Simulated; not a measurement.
# Magnetic order in a calculation of CrGe

CrGe (space group P2₁3, No. 198). Collinear spins, PBEsol. Red arrows stand for moments up, blue ones for moments down; the arrows' direction in space is only a way to draw them. Other atoms are drawn small. Thin lines mark a cell that repeats in the calculation.

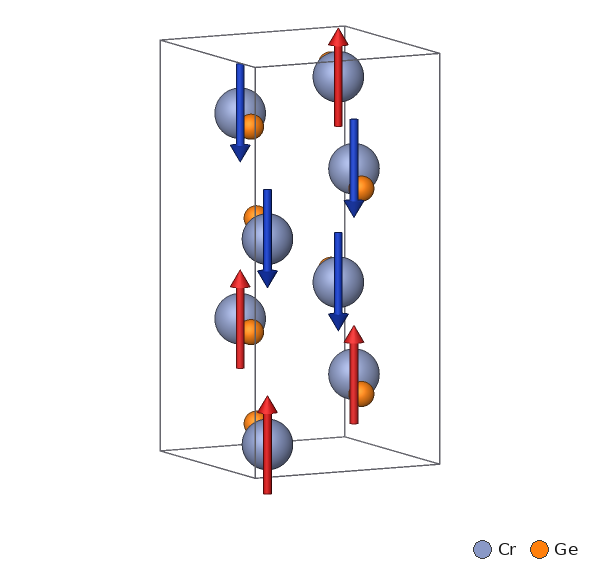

The Cr atoms carry 0.61 to 1.08 μB each, as the program attributes them to the atoms. Counted once each, as many moments point up as down, so the order is antiferromagnetic. One run doesn't tell whether another order has a lower energy.

The run (SCF, PBEsol, spin-polarised, CrGe, 16 atoms, k-mesh 8×8×4, cutoff 420 eV) took 2.6 min on 4 threads of Arm Neoverse V2, shared host.
